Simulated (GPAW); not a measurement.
# The Se K absorption edge of Cs₂Se: what the core hole does

Cs₂Se, trigonal, space group R3̄m (No. 166); a = 5.978 Å and c = 14.614 Å. The nearest neighbours of the Se atom in question are eight Cs at 3.66 Å. The Se K edge was computed with LDA in GPAW, from dipole transitions into the empty bands. Each line is drawn as a Gaussian of 2.33 eV full width that widens to 3.5 eV at 25 eV.

Both curves are for the same site and scaled to the same mean over the first 20 eV, so a change of the whole doesn't show. Each counts energy from its own lowest empty level.

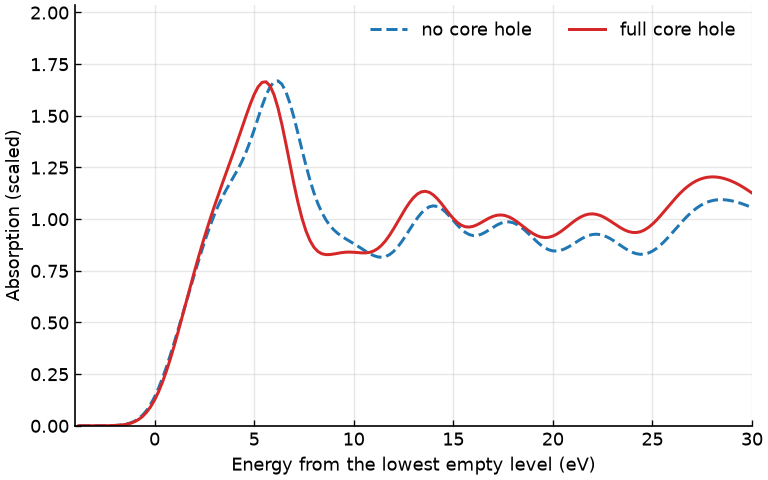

Point by point the curves differ by up to 20 % of the greatest height. A strong maximum moves from 6.1 to 5.5 eV. The holes repeat every 6.0 Å, close enough that they may still act on each other. Whether Cs₂Se takes this structure at room conditions isn't tested here.

Run times and hardware (GPAW, LDA, Cs2Se, 3 atoms, cutoff 430 eV), all on 4 MPI ranks of Intel Xeon Platinum 8559C (Emerald Rapids), shared host:

| run | k-mesh | spectrum's k-mesh | empty bands | core hole | wall time |
| --- | --- | --- | --- | --- | --- |
| SCF | 5×5×5 | – | – | – | 11 s |
| core-level spectrum | 5×5×5 | 4×4×4 | 93 | – | 27 s |
| core-level spectrum | 4×4×4 | 4×4×4 | 93 | FCH | 22 s |
